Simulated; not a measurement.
# How CuCl refracts light

Nantokite (CuCl), space group F4̄3m (No. 216), with a = 5.406 Å. The program computed the response with r²SCAN, for independent particles, on a mesh of 12 × 12 × 12 k-points with the bands interpolated in between, with Gaussian lines of 0.17 eV full width. The curves follow from the dielectric function.

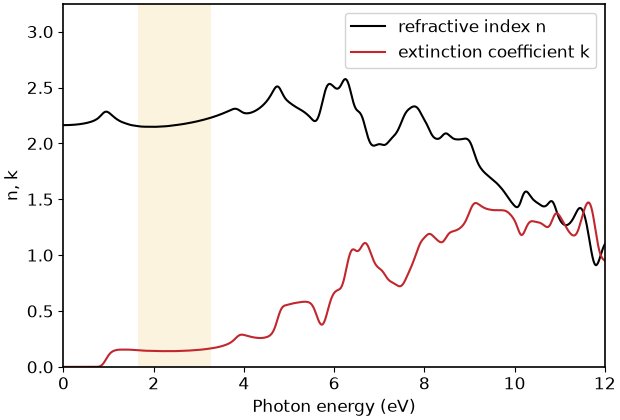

Visible light is shaded.

The attraction between electron and hole is left out; it would move strength to lower energies. Local fields are left out too. r²SCAN as a rule gives too small a gap, so direct absorption probably starts at a higher energy in the real crystal.

Run time: 18 s on 4 threads of Arm Neoverse V1, shared host (SCF, optical response and bands, r2SCAN, CuCl, 2 atoms, k-mesh 7×7×7, cutoff 500 eV, dense mesh 12×12×12).
